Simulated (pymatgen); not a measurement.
# Au₂S: X-ray and neutron lines compared

Au₂S in the cubic space group Pn3̄m, a = 5.021 Å. Both patterns were computed from this one structure by kinematic theory, for X-rays of 0.4592 Å and neutrons of 1.494 Å (nuclear scattering alone). The axis Q = 4π sin θ/λ doesn’t depend on the wavelength, so lines of the same planes stand at the same place.

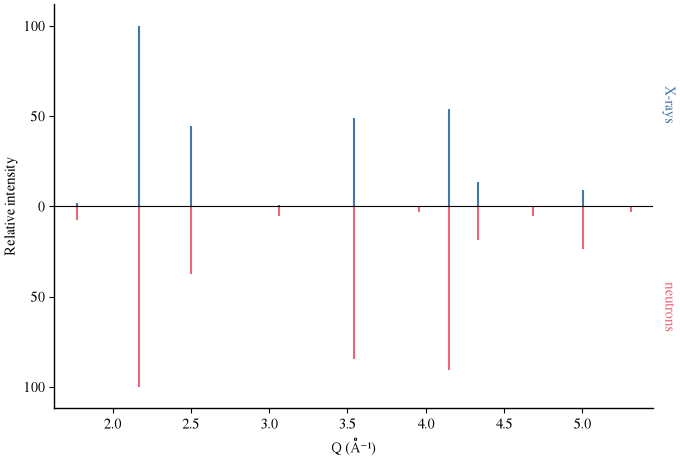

(111), at d = 2.899 Å, is the strongest line with both in the range shown. (311) goes from 54 % with X-rays to 91 % with neutrons. X-rays scatter from electrons, so Au with 79 of them outweighs S with 16, and the atoms' scattering falls off towards high Q. Neutrons scatter from nuclei, without such a fall-off, and with scattering lengths that have nothing to do with the number of electrons: 7.6 fm for Au and 2.8 fm for S. Both patterns are scaled to their strongest line in the range shown; lines under about 0.5 % are missing.

Measured cost of the runs behind these results (pymatgen, Au2S), all on 1 thread of Arm Neoverse V1, shared host:

| run | wall time |
| --- | --- |
| X-ray powder pattern | 1.8 s |
| neutron powder pattern | 1.5 s |
